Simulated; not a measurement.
**Molecular dynamics of CH7NSSi2 (part 1 of 2)**

- system: CH7NSSi2
- method: RKS BLYP-d4/def2-SVP

The geometry comes from this level: PBE0-D4/def2-TZVP.

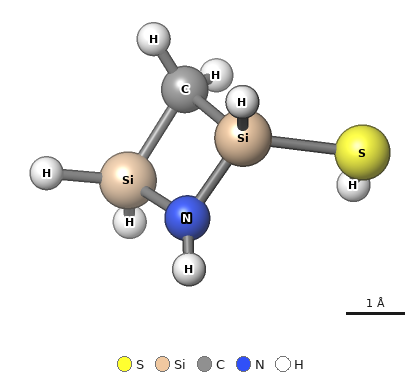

The starting structure (ball-and-stick view, seen at a tilt).

Input
```yaml
crystal:
  periodic: [false, false, false]
  atoms:
    - {symbol: S, position_ang: [-2.214736, 1.101164, 1.385549]}
    - {symbol: Si, position_ang: [-0.185749, 0.615781, 0.932897]}
    - {symbol: C, position_ang: [0.224050, -1.163607, 0.470166]}
    - {symbol: Si, position_ang: [0.841700, -0.464033, -1.164983]}
    - {symbol: N, position_ang: [0.388754, 1.118695, -0.614781]}
    - {symbol: H, position_ang: [-2.708192, 0.555208, 0.260567]}
    - {symbol: H, position_ang: [0.530597, 1.174752, 2.109202]}
    - {symbol: H, position_ang: [-0.640413, -1.823940, 0.400582]}
    - {symbol: H, position_ang: [0.982015, -1.635483, 1.096257]}
    - {symbol: H, position_ang: [2.298967, -0.637218, -1.417093]}
    - {symbol: H, position_ang: [0.116664, -0.923138, -2.382939]}
    - {symbol: H, position_ang: [0.443344, 2.026619, -1.041324]}
basis:
  gaussian: {orbitals: def2-SVP}
hamiltonian: {xc: {name: BLYP}, dispersion: d4}
md: {timestep: 0.5 fs, n_steps: 30, ensemble: nvt_nose_hoover, temperature: 1000, initial_velocities: maxwell_boltzmann, seed: 917}
```

Hardware: 4 threads of AMD EPYC, 15 GiB of memory available, shared host.

Command:
```bash
dft run in.yaml --threads 4 --pin off --events-out ev --progress --plain --max-ram 10444MiB
```

Log
```
Functional definition: BLYP
  name "BLYP"
  cite "Becke, Phys. Rev. A 38, 3098 (1988) doi:10.1103/PhysRevA.38.3098"
  cite "Lee, Yang & Parr, Phys. Rev. B 37, 785 (1988) doi:10.1103/PhysRevB.37.785"
  parameter beta = 0.0042
  parameter a = 0.04918
  parameter b = 0.132
  parameter c = 0.2533
  parameter d = 0.349
  exchange = b88_x(beta = beta)
  correlation = lyp_c(a = a, b = b, c = c, d = d)
1333 factors; their error is unknown
mean field evaluation 1: about -29205.7376 eV, gradient 8.4e1 eV
mean field evaluation 2: about -29156.1640 eV, gradient 1.5e2 eV
mean field evaluation 4: about -29220.9056 eV, gradient 1.7e1 eV
mean field evaluation 8: about -29221.5946 eV, gradient 2.4e-1 eV
mean field evaluation 16: about -29221.4973 eV, gradient 1.3e-3 eV
mean field -29221.49730153 eV, -1073.8702187891 hartree, gradient 3.8e-5 eV, S^2 0.000000; 0 other end points of the search recorded, 0 dependent functions left out
the calculation of the forces begins
reference -29221.49768078 eV, -1073.8702327261 hartree; 32, 32 occupied and 85, 85 virtual orbitals, 1333 factors
md step     0: t =     0.00 fs  T =  1000.0 K  F+E_penalty+E_count = -29222.26127289 eV  E_kin = 1.292600 eV  conserved = -29220.96867290 eV  (30 SCF iters)
these checks for a lower state are left out or cut short: starts, cluster_reference, orbital_swaps, neighbouring_geometries, increment
1333 factors; their error is unknown
mean field -29221.51050884 eV, -1073.8707041488 hartree, gradient 2.5e-5 eV, S^2 0.000000; 0 other end points of the search recorded, 0 dependent functions left out
the calculation of the forces begins
reference -29221.51088948 eV, -1073.8707181369 hartree; 32, 32 occupied and 85, 85 virtual orbitals, 1333 factors
md step     1: t =     0.50 fs  T =  1008.8 K  F+E_penalty+E_count = -29222.27270582 eV  E_kin = 1.303980 eV  conserved = -29220.96872585 eV  (30 SCF iters, 3 dispersion substeps)
[... from here on the SCF iterations and repeated set-up lines of each step are left out, up to the last step ...]
md step     2: t =     1.00 fs  T =   986.1 K  F+E_penalty+E_count = -29222.24262351 eV  E_kin = 1.274601 eV  conserved = -29220.96802226 eV  (30 SCF iters, 3 dispersion substeps)
md step     3: t =     1.50 fs  T =   940.0 K  F+E_penalty+E_count = -29222.18193260 eV  E_kin = 1.214998 eV  conserved = -29220.96693524 eV  (31 SCF iters, 3 dispersion substeps)
md step     4: t =     2.00 fs  T =   883.1 K  F+E_penalty+E_count = -29222.10746253 eV  E_kin = 1.141538 eV  conserved = -29220.96592892 eV  (31 SCF iters, 3 dispersion substeps)
md step     5: t =     2.50 fs  T =   827.5 K  F+E_penalty+E_count = -29222.03491946 eV  E_kin = 1.069615 eV  conserved = -29220.96531907 eV  (30 SCF iters, 3 dispersion substeps)
md step     6: t =     3.00 fs  T =   780.5 K  F+E_penalty+E_count = -29221.97400758 eV  E_kin = 1.008885 eV  conserved = -29220.96515603 eV  (32 SCF iters, 3 dispersion substeps)
md step     7: t =     3.50 fs  T =   744.4 K  F+E_penalty+E_count = -29221.92746008 eV  E_kin = 0.962227 eV  conserved = -29220.96529501 eV  (32 SCF iters, 3 dispersion substeps)
md step     8: t =     4.00 fs  T =   717.6 K  F+E_penalty+E_count = -29221.89305484 eV  E_kin = 0.927597 eV  conserved = -29220.96555911 eV  (32 SCF iters, 3 dispersion substeps)
md step     9: t =     4.50 fs  T =   696.7 K  F+E_penalty+E_count = -29221.86630588 eV  E_kin = 0.900613 eV  conserved = -29220.96584540 eV  (32 SCF iters, 3 dispersion substeps)
md step    10: t =     5.00 fs  T =   677.9 K  F+E_penalty+E_count = -29221.84220272 eV  E_kin = 0.876295 eV  conserved = -29220.96612238 eV  (31 SCF iters, 3 dispersion substeps)
md step    11: t =     5.50 fs  T =   657.5 K  F+E_penalty+E_count = -29221.81592857 eV  E_kin = 0.849853 eV  conserved = -29220.96636571 eV  (30 SCF iters, 3 dispersion substeps)
md step    12: t =     6.00 fs  T =   632.3 K  F+E_penalty+E_count = -29221.78342184 eV  E_kin = 0.817288 eV  conserved = -29220.96651094 eV  (30 SCF iters, 3 dispersion substeps)
md step    13: t =     6.50 fs  T =   600.7 K  F+E_penalty+E_count = -29221.74243754 eV  E_kin = 0.776442 eV  conserved = -29220.96647002 eV  (30 SCF iters, 3 dispersion substeps)
md step    14: t =     7.00 fs  T =   563.4 K  F+E_penalty+E_count = -29221.69384642 eV  E_kin = 0.728226 eV  conserved = -29220.96620200 eV  (30 SCF iters, 3 dispersion substeps)
md step    15: t =     7.50 fs  T =   523.8 K  F+E_penalty+E_count = -29221.64212296 eV  E_kin = 0.677039 eV  conserved = -29220.96578182 eV  (30 SCF iters, 3 dispersion substeps)
md step    16: t =     8.00 fs  T =   487.0 K  F+E_penalty+E_count = -29221.59410168 eV  E_kin = 0.629539 eV  conserved = -29220.96538334 eV  (30 SCF iters, 3 dispersion substeps)
md step    17: t =     8.50 fs  T =   458.0 K  F+E_penalty+E_count = -29221.55625960 eV  E_kin = 0.592020 eV  conserved = -29220.96519075 eV  (30 SCF iters, 3 dispersion substeps)
md step    18: t =     9.00 fs  T =   439.1 K  F+E_penalty+E_count = -29221.53181321 eV  E_kin = 0.567582 eV  conserved = -29220.96532251 eV  (31 SCF iters, 3 dispersion substeps)
md step    19: t =     9.50 fs  T =   428.8 K  F+E_penalty+E_count = -29221.51883954 eV  E_kin = 0.554289 eV  conserved = -29220.96579291 eV  (31 SCF iters, 3 dispersion substeps)
md step    20: t =    10.00 fs  T =   421.7 K  F+E_penalty+E_count = -29221.51016248 eV  E_kin = 0.545110 eV  conserved = -29220.96645794 eV  (31 SCF iters, 3 dispersion substeps)
md step    21: t =    10.50 fs  T =   410.2 K  F+E_penalty+E_count = -29221.49569499 eV  E_kin = 0.530263 eV  conserved = -29220.96701323 eV  (31 SCF iters, 3 dispersion substeps)
md step    22: t =    11.00 fs  T =   388.2 K  F+E_penalty+E_count = -29221.46710348 eV  E_kin = 0.501741 eV  conserved = -29220.96712830 eV  (31 SCF iters, 3 dispersion substeps)
md step    23: t =    11.50 fs  T =   354.4 K  F+E_penalty+E_count = -29221.42277298 eV  E_kin = 0.458076 eV  conserved = -29220.96664846 eV  (31 SCF iters, 3 dispersion substeps)
md step    24: t =    12.00 fs  T =   314.5 K  F+E_penalty+E_count = -29221.37008737 eV  E_kin = 0.406506 eV  conserved = -29220.96571457 eV  (31 SCF iters, 3 dispersion substeps)
md step    25: t =    12.50 fs  T =   279.2 K  F+E_penalty+E_count = -29221.32324644 eV  E_kin = 0.360834 eV  conserved = -29220.96471992 eV  (31 SCF iters, 3 dispersion substeps)
md step    26: t =    13.00 fs  T =   259.7 K  F+E_penalty+E_count = -29221.29729718 eV  E_kin = 0.335659 eV  conserved = -29220.96411710 eV  (31 SCF iters, 3 dispersion substeps)
md step    27: t =    13.50 fs  T =   262.9 K  F+E_penalty+E_count = -29221.30129517 eV  E_kin = 0.339780 eV  conserved = -29220.96417194 eV  (31 SCF iters, 3 dispersion substeps)
md step    28: t =    14.00 fs  T =   288.0 K  F+E_penalty+E_count = -29221.33426261 eV  E_kin = 0.372297 eV  conserved = -29220.96482407 eV  (31 SCF iters, 3 dispersion substeps)
md step    29: t =    14.50 fs  T =   327.5 K  F+E_penalty+E_count = -29221.38602344 eV  E_kin = 0.423368 eV  conserved = -29220.96575304 eV  (31 SCF iters, 3 dispersion substeps)
these checks for a lower state are left out or cut short: starts, cluster_reference, orbital_swaps, neighbouring_geometries, increment
1333 factors; their error is unknown
mean field -29220.69459487 eV, -1073.8407198634 hartree, gradient 2.6e-5 eV, S^2 0.000000; 0 other end points of the search recorded, 0 dependent functions left out
the calculation of the forces begins
reference -29220.69497426 eV, -1073.8407338057 hartree; 32, 32 occupied and 85, 85 virtual orbitals, 1333 factors
1333 factors; their error is unknown
mean field evaluation 256: about -29143.1611 eV, gradient 1.5e2 eV
mean field -29220.69459487 eV, -1073.8407198634 hartree, gradient 2.6e-5 eV, S^2 0.000000; 1 other end points of the search recorded, 0 dependent functions left out
the calculation of the forces begins
reference -29220.69497426 eV, -1073.8407338057 hartree; 32, 32 occupied and 85, 85 virtual orbitals, 1333 factors
md step    30: t =    15.00 fs  T =   370.4 K  F+E_penalty+E_count = -29221.44198864 eV  E_kin = 0.478793 eV  conserved = -29220.96658046 eV  (32 SCF iters, 3 dispersion substeps)
```

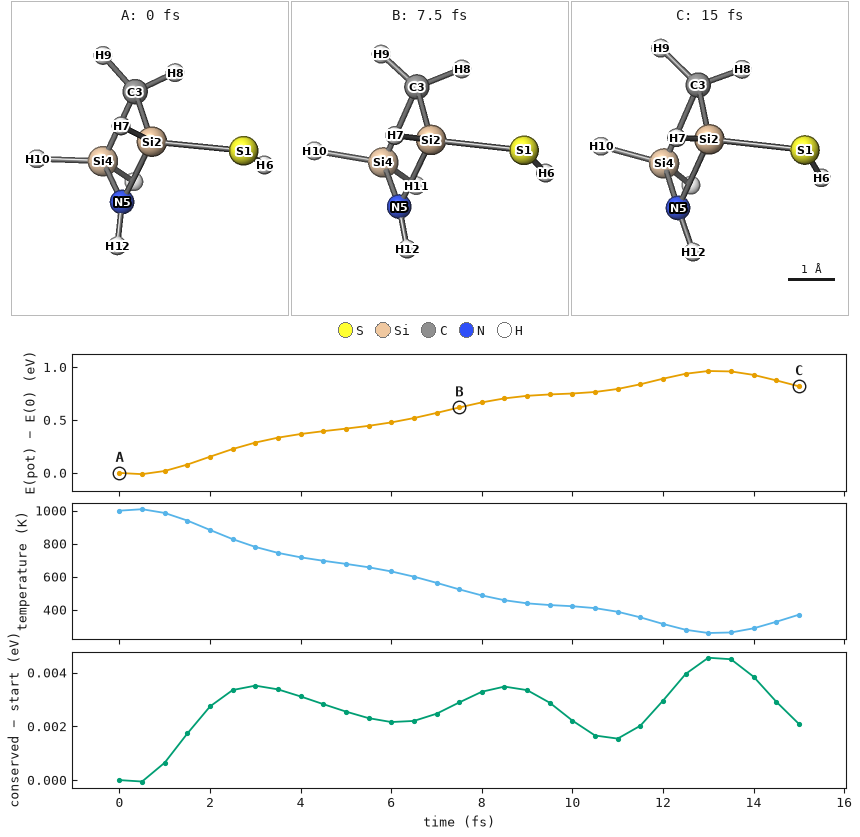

Frames of the molecular dynamics (ball-and-stick, seen at a tilt) above the curves, on which the letters mark them. The trajectory kept here has 31 frames over 15 fs. The temperature starts at 1000 K, ranges from 260 to 1009 K and averages 376 K over the second half. The potential energy ends 0.819 eV above its first value. The conserved quantity stays within 0.0046 eV. After an unweighted best fit of the last frame on the first, the root-mean-square displacement is 0.23 Å, and H9 has moved furthest (0.42 Å).

```
Total energy: -29221.44236803 eV, -1073.8682000200 hartree
Atom 0 at    -2.244014     1.060841     1.355859 Å, force     0.127871     0.257872     0.565799 eV/Å
Atom 1 at    -0.127800     0.629184     1.024861 Å, force     0.296162     0.246680    -2.235107 eV/Å
Atom 2 at     0.162520    -1.243543     0.604026 Å, force     2.384257     0.607602    -1.298575 eV/Å
Atom 3 at     0.813293    -0.449061    -1.223036 Å, force    -0.955340    -0.001298     1.576850 eV/Å
Atom 4 at     0.473010     1.218460    -0.707831 Å, force    -0.894291    -1.393975     1.724470 eV/Å
Atom 5 at    -2.651202     0.800981     0.099084 Å, force     0.000664    -0.203566    -0.420746 eV/Å
Atom 6 at     0.614282     1.429029     2.004727 Å, force     0.183328    -0.007016     0.653504 eV/Å
Atom 7 at    -0.793617    -1.761950     0.600474 Å, force    -0.520566    -0.311138    -0.068446 eV/Å
Atom 8 at     1.031584    -1.974713     0.930028 Å, force    -1.435962     1.455693    -0.016369 eV/Å
Atom 9 at     2.223334    -0.830741    -1.204285 Å, force     0.769432    -0.051354    -0.276744 eV/Å
Atom 10 at     0.178910    -0.892394    -2.475055 Å, force    -0.262216    -0.185222    -0.464186 eV/Å
Atom 11 at     0.090175     2.024666    -1.232260 Å, force     0.306663    -0.414278     0.259550 eV/Å
Dipole moment:    -0.029255    -0.052011    -0.239924 e Å
```

Trajectory as extended XYZ (Å, eV, eV/Å), 31 frames, from step=0 to step=30
```
12
Properties=species:S:1:pos:R:3:forces:R:3 step=0 time_fs=0.0 energy=-29222.26127 temperature=1000.0
S    -2.2147    1.1012    1.3855   -0.3799   0.3382   0.5551
Si   -0.1857    0.6158    0.9329   -0.0621   0.1200   0.8204
C     0.2240   -1.1636    0.4702    0.0321   0.0008  -0.0286
Si    0.8417   -0.4640   -1.1650    0.3434  -0.5415  -0.6510
N     0.3888    1.1187   -0.6148    0.0263   0.3089  -0.1973
H    -2.7082    0.5552    0.2606   -0.2095  -0.2061  -0.4372
H     0.5306    1.1748    2.1092    0.1263   0.0832   0.2125
H    -0.6404   -1.8239    0.4006   -0.4413  -0.3525  -0.0211
H     0.9820   -1.6355    1.0963    0.3830  -0.2671   0.3307
H     2.2990   -0.6372   -1.4171    0.2610  -0.0555  -0.0484
H     0.1167   -0.9231   -2.3829   -0.1218  -0.1039  -0.2206
H     0.4433    2.0266   -1.0413    0.0424   0.6754  -0.3146
12
Properties=species:S:1:pos:R:3:forces:R:3 step=1 time_fs=0.5 energy=-29222.27271 temperature=1008.8
S    -2.2152    1.0996    1.3843   -0.3681   0.3632   0.6021
Si   -0.1851    0.6154    0.9366    0.1397   0.2457   0.7104
C     0.2188   -1.1669    0.4771    0.9788   0.1604   0.1422
Si    0.8406   -0.4630   -1.1666    0.4142  -0.6335  -0.7581
N     0.3933    1.1220   -0.6207   -0.0811   0.7172  -0.1715
H    -2.7103    0.5664    0.2555   -0.2065  -0.2255  -0.4687
H     0.5443    1.1934    2.1059    0.0287   0.0115   0.1205
H    -0.6353   -1.8152    0.4076   -0.8909  -0.6873  -0.0541
H     1.0021   -1.6638    1.0856   -0.0708   0.0487   0.0357
H     2.3150   -0.6422   -1.4035   -0.0027  -0.0460  -0.0412
H     0.1058   -0.9213   -2.3955    0.0216  -0.0498  -0.0440
H     0.4256    2.0447   -1.0499    0.0372   0.0954  -0.0733
12
Properties=species:S:1:pos:R:3:forces:R:3 step=2 time_fs=1.0 energy=-29222.24262 temperature=986.1
S    -2.2156    1.0980    1.3831   -0.3712   0.3717   0.6160
Si   -0.1844    0.6150    0.9404    0.3363   0.3712   0.6075
C     0.2137   -1.1703    0.4840    1.8512   0.2846   0.2663
Si    0.8395   -0.4619   -1.1682    0.4769  -0.7157  -0.8512
N     0.3978    1.1255   -0.6266   -0.2042   1.1065  -0.1461
H    -2.7129    0.5770    0.2493   -0.1885  -0.2284  -0.4669
H     0.5582    1.2122    2.1029   -0.0707  -0.0643   0.0282
H    -0.6324   -1.8080    0.4144   -1.2893  -0.9818  -0.0829
H     1.0221   -1.6920    1.0751   -0.5028   0.3547  -0.2083
H     2.3311   -0.6474   -1.3901   -0.2515  -0.0350  -0.0403
H     0.0951   -0.9196   -2.4081    0.1573  -0.0009   0.1229
H     0.4080    2.0630   -1.0587    0.0565  -0.4626   0.1547
12
Properties=species:S:1:pos:R:3:forces:R:3 step=3 time_fs=1.5 energy=-29222.18193 temperature=940.0
S    -2.2161    1.0964    1.3819   -0.3887   0.3649   0.5964
Si   -0.1836    0.6147    0.9442    0.5241   0.4930   0.5061
C     0.2090   -1.1735    0.4910    2.5533   0.3466   0.3246
Si    0.8385   -0.4610   -1.1699    0.5266  -0.7835  -0.9237
N     0.4023    1.1291   -0.6326   -0.3392   1.4214  -0.0982
H    -2.7159    0.5870    0.2420   -0.1557  -0.2162  -0.4318
H     0.5718    1.2307    2.1000   -0.1683  -0.1412  -0.0593
H    -0.6326   -1.8032    0.4211   -1.5725  -1.1875  -0.1025
H     1.0408   -1.7193    1.0640   -0.8809   0.6288  -0.3859
H     2.3465   -0.6526   -1.3767   -0.4769  -0.0236  -0.0457
H     0.0847   -0.9179   -2.4204    0.2813   0.0411   0.2745
H     0.3905    2.0802   -1.0671    0.0967  -0.9437   0.3455
12
Properties=species:S:1:pos:R:3:forces:R:3 step=4 time_fs=2.0 energy=-29222.10746 temperature=883.1
S    -2.2166    1.0949    1.3808   -0.4191   0.3453   0.5463
Si   -0.1828    0.6144    0.9480    0.6998   0.6080   0.4018
C     0.2048   -1.1767    0.4981    3.0148   0.3182   0.3122
Si    0.8375   -0.4601   -1.1718    0.5604  -0.8338  -0.9716
N     0.4068    1.1330   -0.6386   -0.4785   1.6305  -0.0162
H    -2.7194    0.5966    0.2337   -0.1096  -0.1915  -0.3662
H     0.5850    1.2490    2.0969   -0.2607  -0.2165  -0.1377
H    -0.6365   -1.8013    0.4275   -1.6864  -1.2647  -0.1089
H     1.0575   -1.7451    1.0521   -1.1889   0.8591  -0.4960
H     2.3608   -0.6578   -1.3634   -0.6736  -0.0125  -0.0571
H     0.0749   -0.9161   -2.4321    0.3911   0.0753   0.4068
H     0.3733    2.0951   -1.0747    0.1506  -1.3175   0.4866
12
Properties=species:S:1:pos:R:3:forces:R:3 step=5 time_fs=2.5 energy=-29222.03492 temperature=827.5
S    -2.2171    1.0934    1.3798   -0.4598   0.3162   0.4709
Si   -0.1820    0.6142    0.9519    0.8610   0.7130   0.2917
C     0.2012   -1.1798    0.5052    3.2059   0.1872   0.2341
Si    0.8366   -0.4592   -1.1736    0.5769  -0.8642  -0.9930
N     0.4111    1.1372   -0.6446   -0.6141   1.7202   0.1034
H    -2.7230    0.6057    0.2245   -0.0529  -0.1575  -0.2758
H     0.5977    1.2667    2.0935   -0.3453  -0.2876  -0.2042
H    -0.6444   -1.8024    0.4336   -1.6062  -1.1965  -0.1002
H     1.0713   -1.7689    1.0389   -1.4218   1.0411  -0.5449
H     2.3735   -0.6631   -1.3503   -0.8387  -0.0023  -0.0735
H     0.0661   -0.9142   -2.4428    0.4852   0.1013   0.5177
H     0.3564    2.1069   -1.0811    0.2098  -1.5710   0.5736
12
Properties=species:S:1:pos:R:3:forces:R:3 step=6 time_fs=3.0 energy=-29221.97401 temperature=780.5
S    -2.2177    1.0920    1.3787   -0.5071   0.2812   0.3771
Si   -0.1811    0.6140    0.9558    1.0057   0.8053   0.1740
C     0.1982   -1.1829    0.5124    3.1416  -0.0325   0.1004
Si    0.8357   -0.4585   -1.1756    0.5755  -0.8738  -0.9874
N     0.4154    1.1417   -0.6505   -0.7379   1.6866   0.2603
H    -2.7268    0.6144    0.2146    0.0110  -0.1181  -0.1676
H     0.6094    1.2837    2.0896   -0.4201  -0.3525  -0.2565
H    -0.6562   -1.8063    0.4395   -1.3463  -0.9958  -0.0775
H     1.0816   -1.7902    1.0245   -1.5804   1.1741  -0.5417
H     2.3842   -0.6684   -1.3374   -0.9715   0.0065  -0.0939
H     0.0585   -0.9119   -2.4522    0.5629   0.1192   0.6063
H     0.3400    2.1150   -1.0862    0.2666  -1.7004   0.6064
12
Properties=species:S:1:pos:R:3:forces:R:3 step=7 time_fs=3.5 energy=-29221.92746 temperature=744.4
S    -2.2183    1.0905    1.3777   -0.5574   0.2439   0.2728
Si   -0.1801    0.6139    0.9598    1.1326   0.8827   0.0478
C     0.1959   -1.1860    0.5196    2.8724  -0.3032  -0.0767
Si    0.8349   -0.4578   -1.1777    0.5566  -0.8624  -0.9553
N     0.4195    1.1464   -0.6565   -0.8430   1.5294   0.4533
H    -2.7306    0.6228    0.2044    0.0783  -0.0770  -0.0496
H     0.6202    1.2999    2.0850   -0.4835  -0.4098  -0.2934
H    -0.6712   -1.8126    0.4452   -0.9542  -0.7000  -0.0448
H     1.0882   -1.8086    1.0087   -1.6676   1.2589  -0.4949
H     2.3926   -0.6737   -1.3246   -1.0720   0.0137  -0.1172
H     0.0522   -0.9094   -2.4602    0.6240   0.1293   0.6723
H     0.3242    2.1189   -1.0897    0.3137  -1.7056   0.5859
12
Properties=species:S:1:pos:R:3:forces:R:3 step=8 time_fs=4.0 energy=-29221.89306 temperature=717.6
S    -2.2189    1.0891    1.3767   -0.6066   0.2074   0.1657
Si   -0.1790    0.6138    0.9637    1.2409   0.9433  -0.0870
C     0.1941   -1.1891    0.5268    2.4634  -0.5755  -0.2854
Si    0.8341   -0.4572   -1.1798    0.5210  -0.8307  -0.8977
N     0.4235    1.1514   -0.6623   -0.9228   1.2491   0.6815
H    -2.7342    0.6311    0.1940    0.1452  -0.0374   0.0701
H     0.6299    1.3151    2.0798   -0.5345  -0.4580  -0.3145
H    -0.6885   -1.8206    0.4508   -0.4935  -0.3573  -0.0075
H     1.0909   -1.8241    0.9918   -1.6850   1.2952  -0.4112
H     2.3984   -0.6789   -1.3122   -1.1410   0.0190  -0.1425
H     0.0474   -0.9066   -2.4666    0.6687   0.1318   0.7157
H     0.3092    2.1188   -1.0919    0.3441  -1.5868   0.5129
12
Properties=species:S:1:pos:R:3:forces:R:3 step=9 time_fs=4.5 energy=-29221.86631 temperature=696.7
S    -2.2196    1.0877    1.3758   -0.6514   0.1742   0.0628
Si   -0.1778    0.6139    0.9676    1.3299   0.9858  -0.2301
C     0.1929   -1.1924    0.5339    1.9738  -0.8013  -0.5165
Si    0.8334   -0.4567   -1.1820    0.4699  -0.7802  -0.8159
N     0.4273    1.1567   -0.6680   -0.9711   0.8471   0.9448
H    -2.7375    0.6392    0.1838    0.2086  -0.0021   0.1844
H     0.6382    1.3292    2.0739   -0.5721  -0.4962  -0.3196
H    -0.7070   -1.8295    0.4564   -0.0249  -0.0127   0.0293
H     1.0894   -1.8365    0.9738   -1.6316   1.2807  -0.2954
H     2.4015   -0.6841   -1.3001   -1.1794   0.0222  -0.1688
H     0.0442   -0.9035   -2.4713    0.6972   0.1272   0.7369
H     0.2951    2.1149   -1.0929    0.3512  -1.3448   0.3880
```

Cost: the run behind this (12 atoms in its input) took 16 s on 4 threads of AMD EPYC 9R45. The machine was shared with other jobs. The program was a development build.
